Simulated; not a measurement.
**BeTe (F-43m): how ε∞ follows the gap**

The empty bands of BeTe (F-43m) are shifted up rigidly by Δ, and ε∞ is computed for each shift.

Symmetry: F-43m, No. 216, cubic system. Conventional cell: a = 5.540 Å, b = 5.540 Å, c = 5.540 Å, α = 90.00°, β = 90.00°, γ = 90.00°. Around Te on site c lie 4 Be at 2.40 Å. Be on site a is surrounded by 4 Te at 2.40 Å.

Method: r2SCAN, independent particles, k-mesh 8×8×8 with interpolation inside its cells, Gaussian parameter 0.1 eV.

Launch of the response step: `dft run input.yaml --threads 4 --pin off --max-ram 8192MiB --backend cpu --events-out ev --progress --plain --runs-dir out`. The series took 49 s in all, on 4 threads of Intel(R) Xeon(R) Processor @ 2.70GHz (shared host).

```
Δ (eV)     ε∞
  0.00  7.241
  0.40  6.857
  0.80  6.520
  1.20  6.221
  1.60      ?
  2.00  5.715
```

With one effective transition at E₀ and fixed dipole strength, ε∞ − 1 = A/(E₀ + Δ), so 1/(ε∞ − 1) is linear in Δ.

Working, on the rows shown:

| x = Δ (eV) | y = 1/(ε∞ − 1) |
| --- | --- |
| 0 | 0.160231 |
| 0.4 | 0.170736 |
| 0.8 | 0.181159 |
| 1.2 | 0.191534 |
| 2 | 0.212089 |

Means: x̄ = 0.88, ȳ = 0.18315. Σ(x − x̄)(y − ȳ) = 0.06138, Σ(x − x̄)² = 2.368. Slope = 0.06138 / 2.368 = 0.02592; intercept = ȳ − slope · x̄ = 0.16034. Turned back into ε∞, the line misses the rows shown by at most 0.0042.

Q: What does the fit predict for the withheld row, and how well does it do?

A: At x = 1.6 the line gives y = 0.20181, that is 5.955. The run gave 5.955, so the interpolation holds to the digits printed.

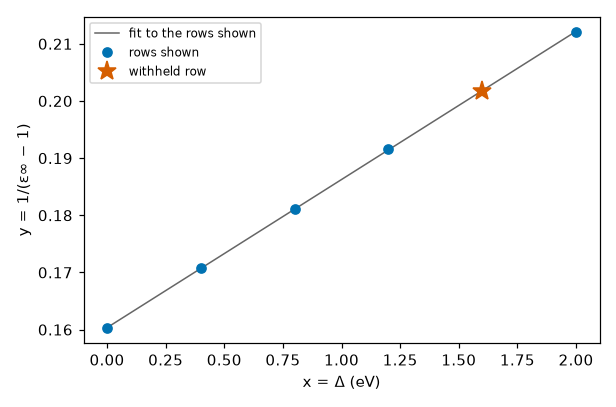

Refitted with all rows, the slope is 0.02592 and the intercept 0.16034. These give E₀ = intercept/slope = 6.2 eV, far above the least direct gap of 3.97 eV: most of the screening comes from transitions well over the edge. Over the first step ε∞ falls by 13 % per eV. The cell comes from an older database entry, whose edges can be off by a per cent or so. Excitons are left out and so are local fields; r2SCAN gaps are as a rule too small. Spin-orbit coupling is left out.

[Logs are printed without paths, hosts, clocks, repeated set-up lines and the standing remarks that a program may print on its own settings, such as how far it seeks lower states.]
